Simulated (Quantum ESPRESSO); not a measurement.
# Density of states of 1H-TaS₂ monolayer

1H-TaS₂ monolayer, a = 3.338 Å in the plane. Computed with LDA in Quantum ESPRESSO (a plane-wave cutoff of 544 eV and 12 × 12 × 1 k-points). The curves are smoothed (Gaussian, σ = 0.15 eV). Zero is the Fermi level.

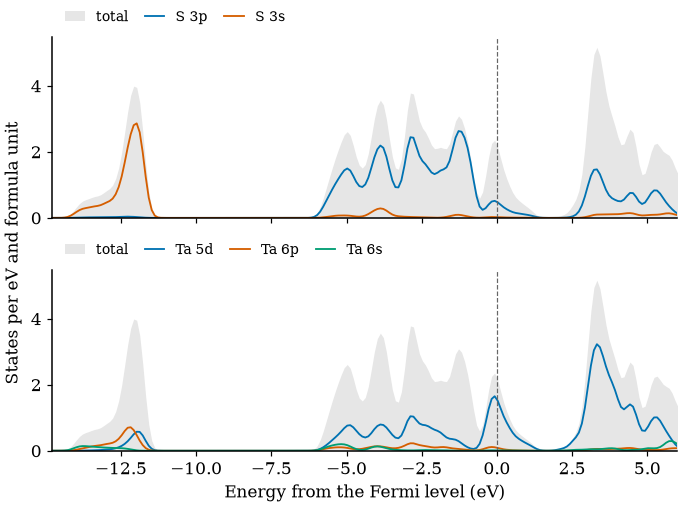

At the Fermi level the density of states is 2.4 states per eV and formula unit, mainly Ta 5d (71 %) with S 3p (22 %). The Fermi level lies at a peak of the curve, which within 1.5 eV falls to 0.60 below and 0.037 above. The highest peak of filled states in the plot, at about −12.1 eV, is mostly S 3s (71 %) with Ta 6p (15 %) and Ta 5d (13 %).

Spin–orbit coupling is left out; with Ta it would split and shift some states. The real material distorts into a charge-density wave below some temperature, which this small cell can't hold.

Measured cost of this study's runs, whether or not they are used above (TaS2, 3 atoms, k-mesh 12×12×1, cutoff 544.2 eV), all on 8 MPI ranks of Intel Xeon at 2.60GHz (Ice Lake), shared host:

| program | run | level | wall time |
| --- | --- | --- | --- |
| Quantum ESPRESSO's pw.x | SCF | LDA, spin-polarised | 20 s |
| Quantum ESPRESSO's projwfc.x | projections | LDA | 1.6 s |

Each time is that of one step. Some steps read the files of earlier runs, which need not all be listed here.

[This study's Quantum ESPRESSO runs used version 7.5.]
